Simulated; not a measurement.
**Li3Zn (P6_3/mmc): single point, by script**

Wanted for Li3Zn (P6_3/mmc): a single point.

Program: an electronic-structure code, driven from Python. Level of theory: DFT LDA, plane waves, PAW. These are calculated values, not measurements.

## (1) The system

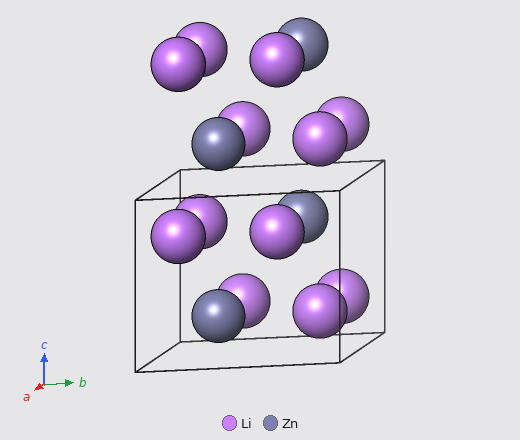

The structure that the script starts from, seen slightly off an axis (lithium purple, zinc blue). 1×1×2 cells are drawn. Atoms on cell faces are repeated.

No structure file is read: the coordinates are typed or built in the script.

## (2) The script

li3zn_scf.py

```python
# -*- coding: utf-8 -*-
"""Self-consistent field of Li3Zn at the given structure."""

from pathlib import Path
import warnings

import dft
import matplotlib.pyplot as plt
import numpy as np
from pymatgen.core import Structure
from pymatgen.symmetry.analyzer import SpacegroupAnalyzer

SETTINGS = {
    "functional": "lda",
    "mesh": (4, 4, 5),
    "filling": "Marzari-Vanderbilt",
}

warnings.simplefilter("ignore", dft.DeckWarning)

vectors = np.array([
    [5.696452, 0.0, 0.0],
    [-2.848226, 4.933272, 0.0],
    [0.0, 0.0, 4.612221],
])
system = (
    dft.Lattice.of(vectors)
    .atom("Li", (0.344293, 0.172147, 0.75))
    .atom("Li", (0.827853, 0.172147, 0.75))
    .atom("Li", (0.827853, 0.655707, 0.75))
    .atom("Li", (0.655707, 0.827853, 0.25))
    .atom("Li", (0.172147, 0.827853, 0.25))
    .atom("Li", (0.172147, 0.344293, 0.25))
    .atom("Zn", (2 / 3, 1 / 3, 0.25))
    .atom("Zn", (1 / 3, 2 / 3, 0.75))
)

# the calculation
calc = (
    system.calculation()
    .functional(SETTINGS["functional"])
    .kpoints(*SETTINGS["mesh"])
    .occupations(SETTINGS["filling"])
    .basis(35 * dft.Ry)
    .band_table()
    .density()
    .potential()
    .electron_localization_function()
    .output_files(volumetric_format="npy")
)
outcome = calc.run(threads=1, pin="off")
summary = outcome.report

print(f"free energy      {summary['free_energy_ev']:.5f} eV")
print(f"per atom         {summary['free_energy_ev'] / len(outcome.lattice.sites):.5f} eV")
print(f"SCF iterations   {summary['n_iterations']}  (converged: {summary['converged']})")

table = np.array(summary["eigenvalues_ev"]) - summary["fermi_energy_ev"]
filling = np.array(summary["occupations"])
weights = np.tile(summary["kweights"], len(table) // len(summary["kweights"]))
print("band   lowest  highest (eV from E_F)  electrons")
for band in range(table.shape[1]):
    if table[:, band].max() > -8:
        print(f"{band + 1:4d} {table[:, band].min():8.3f} {table[:, band].max():8.3f} {weights @ filling[:, band]:18.4f}")
print("electrons counted from the table:", round(float(weights @ filling.sum(axis=1)), 5))

field = sum(channel.density_e_per_ang3 for channel in outcome.density().channels[:2])
fig, ax = plt.subplots(figsize=(4, 3.4))
shown = ax.imshow(np.log10(np.clip(field[:, :, 0].T, 1e-3, None)), origin="lower", extent=(0, 1, 0, 1))
fig.colorbar(shown, label="log10 density (e/A^3)")
ax.set(xlabel="fraction of grid vector 1", ylabel="fraction of grid vector 2")
fig.savefig("density_plane.png", dpi=100)
print(f"plane through the origin: {field[:, :, 0].min():.4f} to {field[:, :, 0].max():.4f} e/A^3")

folder = Path(outcome.write_results("fields"))
print("densities in e/A^3, potentials in eV, ELF without unit")
for name in sorted(p.name for p in folder.glob("*.npy")):
    field = np.load(folder / name)
    print(f"{name:16s} {str(field.shape):16s} min {field.min():10.4f}  mean {field.mean():10.4f}  max {field.max():10.4f}")

used = summary["setup"]
print("cutoffs (eV):", used["ecut_ev"], used["ecutrho_ev"], " FFT grid:", used["fft_dense"])
print("cell volume {:.3f} A^3, {} symmetry operations".format(used["cell_volume_ang3"], used["n_sym_ops"]))

final = Structure(outcome.lattice.cell_ang, [s.symbol for s in outcome.lattice.sites], [s.position_frac for s in outcome.lattice.sites])
analyser = SpacegroupAnalyzer(final, symprec=0.01)
standard = analyser.get_conventional_standard_structure()
print(analyser.get_crystal_system(), analyser.get_space_group_symbol(), len(standard), "atoms in the conventional cell")
print("a b c (A):", [round(x, 4) for x in standard.lattice.abc], " angles:", [round(x, 2) for x in standard.lattice.angles])
print(f"mass density {float(final.density):.3f} g/cm^3")
```

## (3) Launch

On the command line:

```
> python li3zn_scf.py
```

Output:

```text
free energy      -7703.08729 eV
per atom         -962.88591 eV
SCF iterations   7  (converged: True)
band   lowest  highest (eV from E_F)  electrons
   7   -7.011   -6.976             2.0000
   8   -6.989   -6.969             2.0000
   9   -6.987   -6.967             2.0000
  10   -6.980   -6.952             2.0000
  11   -6.967   -6.941             2.0000
  12   -6.964   -6.934             2.0000
  13   -6.941   -6.906             2.0000
  14   -6.941   -6.906             2.0000
  15   -6.920   -6.893             2.0000
  16   -6.915   -6.892             2.0000
  17   -5.781   -4.315             2.0000
  18   -4.282   -2.301             2.0000
  19   -2.226   -0.085             1.9985
  20   -1.482    0.532             1.8485
  21   -0.999    0.823             1.4952
  22   -0.314    1.412             0.6578
  23    0.503    2.644             0.0000
  24    0.503    2.793             0.0000
  25    1.660    4.451             0.0000
  26    2.158    4.929             0.0000
  27    3.577    5.923             0.0000
  28    3.915    6.063             0.0000
  29    4.526    6.958             0.0000
electrons counted from the table: 42.0
plane through the origin: 0.0584 to 0.2161 e/A^3
densities in e/A^3, potentials in eV, ELF without unit
elf.npy          (45, 45, 36)     min     0.0000  mean     0.3225  max     0.9975
rho.npy          (45, 45, 36)     min     0.0571  mean     0.3240  max    45.7952
v_es.npy         (45, 45, 36)     min   -46.5534  mean     1.2837  max     6.9628
v_tot.npy        (45, 45, 36)     min   -77.6000  mean    -7.0725  max    -0.0854
cutoffs (eV): 476.19925930478996 1904.7970372191598  FFT grid: [45, 45, 36]
cell volume 129.613 A^3, 24 symmetry operations
hexagonal P6_3/mmc 8 atoms in the conventional cell
a b c (A): [5.6965, 5.6965, 4.6122]  angles: [90.0, 90.0, 120.0]
mass density 2.210 g/cm^3
```

Wall time 1.6 s (1 thread of AMD EPYC 9R05 (Zen 5), shared host); peak memory 0.51 GiB.

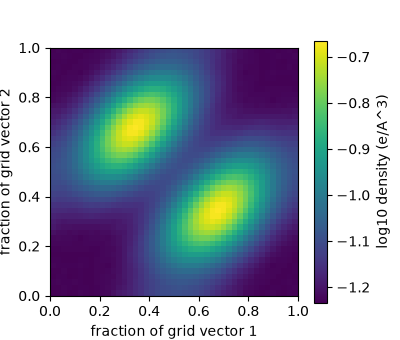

density_plane.png, as the script drew it.

Lines on the test bed's own set-up are left out of the output.

A comment line of the script is reworded here; the code is as run.

## (4) Size and end state of the run

From the engine's report, whether the script printed it or not:

```tsv
item	value
SCF cycles in all	7
k-points solved	12
plane waves	2987
bands	29
valence electrons	42
free energy (eV)	-7703.08729
Fermi level (eV)	3.379
lowest empty less highest filled level on the mesh, by band count (eV)	-1.137
```

## (5) Real-space pictures

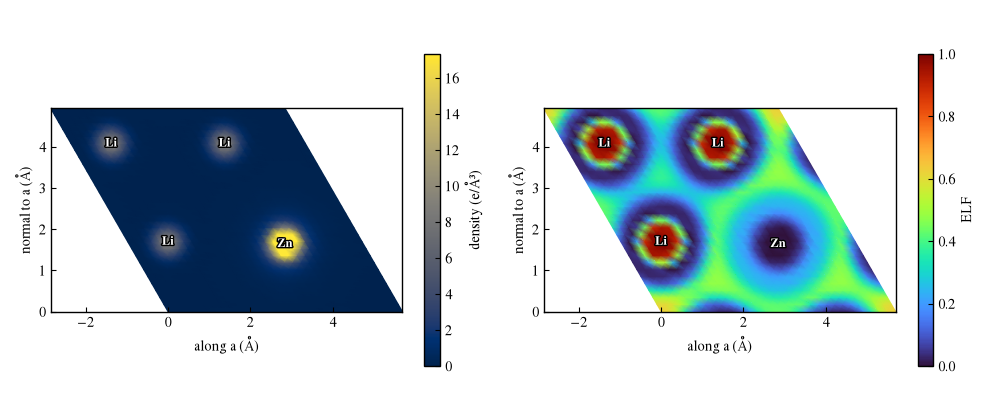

Density (left) and ELF (right) in a lattice plane of the grid's cell (edges 5.70 and 5.70 Å, at 0.250 of the third edge), which holds Li and Zn. Only atoms in the plane are labelled; the density scale stops at 17.33 e/Å³. Both are smooth fields of the valence electrons: close to the nuclei they are not physical.

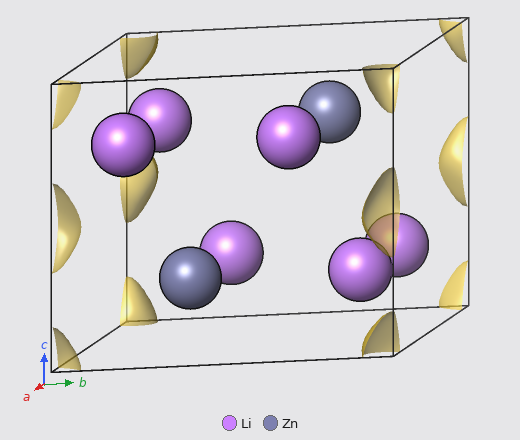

Surface of ELF = 0.66, drawn in one cell.

The highest ELF values outside the cores: 0.72 between the atoms, 2.1 Å from Li.

## (6) The same input on the command line

The engine's input of that run, saved to a file, gives the whole log.

input.yaml

```yaml
crystal:
  lattice:
    - [5.696452, 0.0, 0.0]
    - [-2.848226, 4.933272, 0.0]
    - [0.0, 0.0, 4.612221]
  atoms:
    - { symbol: Li, position: [0.344293, 0.172147, 0.75] }
    - { symbol: Li, position: [0.827853, 0.172147, 0.75] }
    - { symbol: Li, position: [0.827853, 0.655707, 0.75] }
    - { symbol: Li, position: [0.655707, 0.827853, 0.25] }
    - { symbol: Li, position: [0.172147, 0.827853, 0.25] }
    - { symbol: Li, position: [0.172147, 0.344293, 0.25] }
    - { symbol: Zn, position: [0.6666666666667, 0.3333333333333, 0.25] }
    - { symbol: Zn, position: [0.3333333333333, 0.6666666666667, 0.75] }
basis:
  ecutwfc: 476.1992593048
kpoints:
  mp_grid: { grid: [4, 4, 5] }
hamiltonian:
  xc: lda
scf:
  occupations: { method: cold }
output:
  write_density: true
  write_potential: true
  volumetric_format: npy
  elf: true
  eigenvalues: true
```

On the command line:

```
> dft run input.yaml --threads 1 --pin off --max-ram 3072MiB --backend cpu --events-out ev --progress --plain --runs-dir out
```

Output:

```text
Warning: the atoms were moved onto the symmetric positions of the space group found under crystal.symmetry.tolerance 1.0e-5 (fractional; no operation is sought that the atoms, as they stand in a round, miss by more than twice it, and no atom is moved by as much as it), and the run uses the moved positions. Before a round's move an operation carried an atom to 5.70e-6 Å from where it should land, the largest such distance. Atom 0 (counting from 0) moved farthest, by 3.29e-6 Å; the longest move in fractions of the cell, of whichever atom, is 0.04 of the tolerance, in 1 round. To run the atoms as typed, lower crystal.symmetry.tolerance until the operations that they miss are no longer found, or set crystal.symmetry.detect: false (a key that needs symmetry detection or time reversal refuses this as the deck is read). The positions used, in the order of the run's atom list: position: [0.34429333333333334, 0.17214666666666667, 0.75]; position: [0.8278533333333333, 0.17214666666666667, 0.75]; position: [0.8278533333333333, 0.6557066666666667, 0.75]; position: [0.6557066666666667, 0.8278533333333333, 0.25]; position: [0.17214666666666667, 0.8278533333333333, 0.25]; position: [0.17214666666666667, 0.34429333333333334, 0.25]; position: [0.6666666666666666, 0.3333333333333333, 0.25]; position: [0.3333333333333333, 0.6666666666666666, 0.75]; The lattice was moved too: crystal.lattice keeps the space group found at crystal.symmetry.tolerance 1.0e-5 only nearly: the operation that it misses by the most changes a squared length by the fraction 5.04e-8. The run uses the lattice that is a stretch of the typed one, with no rotation, onto the one that keeps every operation to a double's rounding (on a very oblique basis the stretch itself rounds by more); the deck's lattice vector that moved farthest moved by 8.28e-8 Å. To run the lattice as typed, set crystal.symmetry.tolerance under 5.03e-8, the least fraction by which an operation that the lattice misses changes a squared length (the same key also sets how far an atom may lie from its image, so lowering it can lose operations that the atoms keep only within it), or set crystal.symmetry.detect: false, as for the atoms. crystal.lattice made exact, in Å and degrees: [[5.696451917185644, 0.0, 0.0], [-2.848225958592822, 4.933272071719337, 0.0], [0.0, 0.0, 4.612221]]. Pasted over the deck's crystal.lattice, beside positions in fractional coordinates, it runs the same cell (given as lengths and angles, that cell in the form's own orientation, a rigid turn of the misfit's size from the one run here, for which a checkpoint.post_process_only pass over this run's state can be refused: where this run relaxes nothing, give such a pass this deck's own crystal.lattice, as typed; behind a relaxation, as crystal.lattice, the state's own cell, identity.cell in its checkpoint.json), and a matrix so pasted ends this notice, except on a very skew basis of the lattice, where the rounding of the pasted numbers themselves can read as a misfit: the cell is then moved again, and that move is told again. The lattice as run is in this notice's lattice.as_run_ang field (Run.prep()["deck_notices"] in Python, the deck_notice line of an events file, deck_notices of dft run --dry-run=json, or deck_notices in record.json in the deck's checkpoint.write directory).
Warning: RAYON_NUM_THREADS=1 ignored (pool sized by the plan → 1); use --threads N
Engine: dft, x86_64-unknown-linux-gnu
Pseudopotentials: kind: paw
Pseudopotential: Li, paw, valence charge 3, recommended cutoff 420 eV (normal), Li.paw
Pseudopotential: Zn, paw, valence charge 12, recommended cutoff 420 eV (normal), Zn.paw
Functional definition: SPW92
  exchange = slater_x
  correlation = pw_c
Crystal: 8 atoms, lattice volume = 129.613 Å³
Basis set: ecut = 476.1992593048 eV, 2987 PW (Γ)
Bands: 29, of which v1, the nominal top of the filled ones, is band 21 counted from 1 (20 counted from 0)
Symmetry: 24 space group operations
Space group: P63/mmc (ITA 194), of the structure as read, at distance tolerance 5.1e-5 Å
k-points: 12 of 80
Non-local potential: Li, projectors of the file, l = 0: 3, l = 1: 2, l = 2: 1
Non-local potential: Zn, projectors of the file, l = 0: 2, l = 1: 2, l = 2: 3, l = 3: 1
PAW form: soft (Blöchl's): semilocal exchange-correlation on the pseudo side does not see the compensation charge
PAW frozen core: Zn, regenerated for the run's functional, and the local potential with it (the file was generated under x = pbe(κ = 0.804, μ = 0.2195149727645171), c = pbe(β = 0.06672455060314922))
PAW one-centre angular grid: Li, 110 points (default); XC on 64 Gauss nodes
PAW one-centre angular grid: Zn, 590 points (default); XC on 64 Gauss nodes
Initial density: superposition of atomic densities (neutral atoms: chi_scale 0, normalization atom), corrected by the library's trained network
Initial wavefunctions: pseudopotential atomic-orbital guess
Functional: x = slater, c = lda
SCF iter   1: F=—  HF=-7703.120071 eV  |F-HF|=—  |Δ(HF+E_count)|=         —  Δρ=5.17e-3  dr2=1.45e-2  ethr=1.77e-3  ⟨swp⟩=10.3  Hψ=1842  notcnv=0  defer=2
preconditioner: auto → Kerker (q_TF=auto, 2.261 Å⁻¹)  [metal: Δε(μ)=0.065 eV  Ē_g=8.720 eV  σ=0.100 eV  W_gap=0.47  n_scr=26 (ndim 8)  ℏωp=17.9 eV  f_vac=0.000  D(μ)=3.14/eV (n_scr^D=20)]
SCF iter   2: F=—  HF=-7703.093001 eV  |F-HF|=—  |Δ(HF+E_count)|=   2.71e-2  S|Δr|=    0.00e0  Δρ=2.37e-3  dr2=4.69e-3  ethr=3.45e-5  ⟨swp⟩=2.2  Hψ=688  notcnv=0  defer=10
SCF iter   3: F=—  HF=-7703.087789 eV  |F-HF|=—  |Δ(HF+E_count)|=   5.21e-3  S|Δr|=    0.00e0  Δρ=1.19e-3  dr2=7.89e-4  ethr=1.12e-5  ⟨swp⟩=2.0  Hψ=570  notcnv=0  defer=10
SCF iter   4: F=—  HF=-7703.087330 eV  |F-HF|=—  |Δ(HF+E_count)|=   4.59e-4  S|Δr|=    0.00e0  Δρ=3.04e-4  dr2=1.95e-4  ethr=1.88e-6  ⟨swp⟩=2.0  Hψ=436  notcnv=0  defer=10
SCF iter   5: F=—  HF=-7703.087279 eV  |F-HF|=—  |Δ(HF+E_count)|=   5.11e-5  S|Δr|=    0.00e0  Δρ=6.94e-5  dr2=9.89e-6  ethr=4.65e-7  ⟨swp⟩=2.3  Hψ=495  notcnv=0  defer=10
SCF iter   6: F=—  HF=-7703.087290 eV  |F-HF|=—  |Δ(HF+E_count)|=   1.13e-5  S|Δr|=    0.00e0  Δρ=1.59e-5  dr2=6.39e-7  ethr=2.35e-8  ⟨swp⟩=2.6  Hψ=459  notcnv=0  defer=10
SCF iter   7: F=-7703.087290 eV  HF=-7703.087290 eV  |F-HF|=2.05e-8  |Δ(HF+E_count)|=   5.89e-8  S|Δr|=    0.00e0  Δρ=5.48e-6  dr2=4.23e-8  ethr=2.38e-10  ⟨swp⟩=6.9  Hψ=1196  notcnv=0
SCF 1 converged in 7 iterations: F = -7703.087290 eV  dr2 = 4.23e-8
SCF converged after 7 iterations
Stability not checked: this state was not tested for a lower state beside it, because cold or Methfessel-Paxton smearing, or corrected tetrahedra, fill the levels in a way that the test cannot read (fill_not_monotonic; see scf.lower_state_search)
Free energy (F): -7703.087290 eV
Harris-Foulkes:  -7703.087290 eV  (|F-HF|=2.05e-8)
Internal energy: -7703.089354 eV  (E = F + TS)
E sigma→0 (E₀):  -7703.087978 eV
Entropy (-TS):   0.002064 eV (0.258 meV/atom)
Fermi energy:    3.379124 eV
Step filling:    the computed levels leave a gap of 0.0157 eV = 0.2 smearing widths at the electron count; against every level under it full and every level over it empty, smearing changes F+E_penalty+E_count by -2.360 meV and its σ→0 estimate by -3.049 meV
--- Per-component energies (eV) ---
  E_band       = -560.029709
  E_kinetic    = 393.027066
  E_local      = -4849.934369  (includes V_loc(G=0)·N_el)
  E_nonlocal   = 1027.221521
  E_hartree    = 1954.574900
  E_xc         = -332.627137
  E_vxc        = -187.044217  (∫ρ·V_xc dr)
  E_paw        = -3616.221370  (= ΣΔE_a)
  E_vpaw       = -852.442235  (= ΣTr[D̂ρ^β])
  E_aug_tail   = -0.000703  (compensation charges beyond the density's cutoff)
  E_ewald      = -2282.243544
  E_core_change = 3.114283  (= ΣΔE_core)
  E_smearing   = 0.002064  (= −TS)
  E_closure    = 0.000000  (closes the sum)
  Σ components = -7703.087290   (vs F -7703.087290, Δ=0.00e0)
--- Band table (eV; the first three rows and the last of 12) ---
  k-point 0: bands = ["-41.6593", "-41.6299", "-41.6272", "-41.6272", "-41.6136", "-41.6136", "-3.6323", "-3.5900", "-3.5900", "-3.5728", "-3.5619", "-3.5619", "-3.5614", "-3.5614", "-3.5269", "-3.5269", "-2.4019", "1.0785", "2.6652", "2.6652", "2.8803", "3.0651", "4.4775", "4.4775", "6.6207", "7.6661", "8.9691", "8.9691", "9.7547"]
  k-point 1: bands = ["-41.6565", "-41.6327", "-41.6259", "-41.6259", "-41.6149", "-41.6149", "-3.6129", "-3.5997", "-3.5997", "-3.5798", "-3.5798", "-3.5628", "-3.5474", "-3.5474", "-3.5165", "-3.5165", "-2.1901", "0.5474", "2.8339", "2.8339", "2.8774", "3.2742", "4.3279", "4.3279", "6.3830", "6.8807", "8.5711", "8.5711", "8.6156"]
  k-point 2: bands = ["-41.6492", "-41.6401", "-41.6225", "-41.6225", "-41.6183", "-41.6183", "-3.6075", "-3.6075", "-3.6009", "-3.6009", "-3.5752", "-3.5552", "-3.5266", "-3.5266", "-3.5137", "-3.5137", "-1.5578", "-0.5634", "3.2942", "3.2942", "3.3261", "3.7322", "3.8821", "3.8821", "5.0393", "5.5369", "8.0681", "8.0681", "8.0719"]
  k-point 11: bands = ["-41.6405", "-41.6363", "-41.6303", "-41.6237", "-41.6210", "-41.6191", "-3.5970", "-3.5965", "-3.5883", "-3.5868", "-3.5728", "-3.5638", "-3.5556", "-3.5507", "-3.5413", "-3.5360", "-0.9627", "-0.5201", "1.7754", "1.8975", "2.3800", "3.0827", "4.6759", "4.9251", "6.5996", "7.0820", "9.3022", "9.4420", "10.3374"]
```

Run time: 0.95 s. Hardware: 1 thread of AMD EPYC 9R05 (Zen 5), shared host; peak memory 0.37 GiB.

Script and command line differ by 0.000 meV in the energy.

## (7) Outcome

```
                     quantity                              value
                  free energy  -7703.0873 eV (-962.8859 eV/atom)
              gap on the mesh                               none
highest ELF outside the cores            0.72, between the atoms
```

The mesh shows no gap. Notes:
- The computed bands are complete only to about 4.5 eV above the Fermi level.
- For a metal this k-point mesh is coarse: on a finer one energies can move by several to tens of meV an atom and pressures by half a GPa or more, differences at one mesh by less.
- Densities and potentials on the grid are those of the valence electrons, and inside the cores they hang on the potentials used.
- This cell is a computed structure, which may not be the phase found in nature.
- Gaps and levels are Kohn-Sham values on a finite set of k-points.
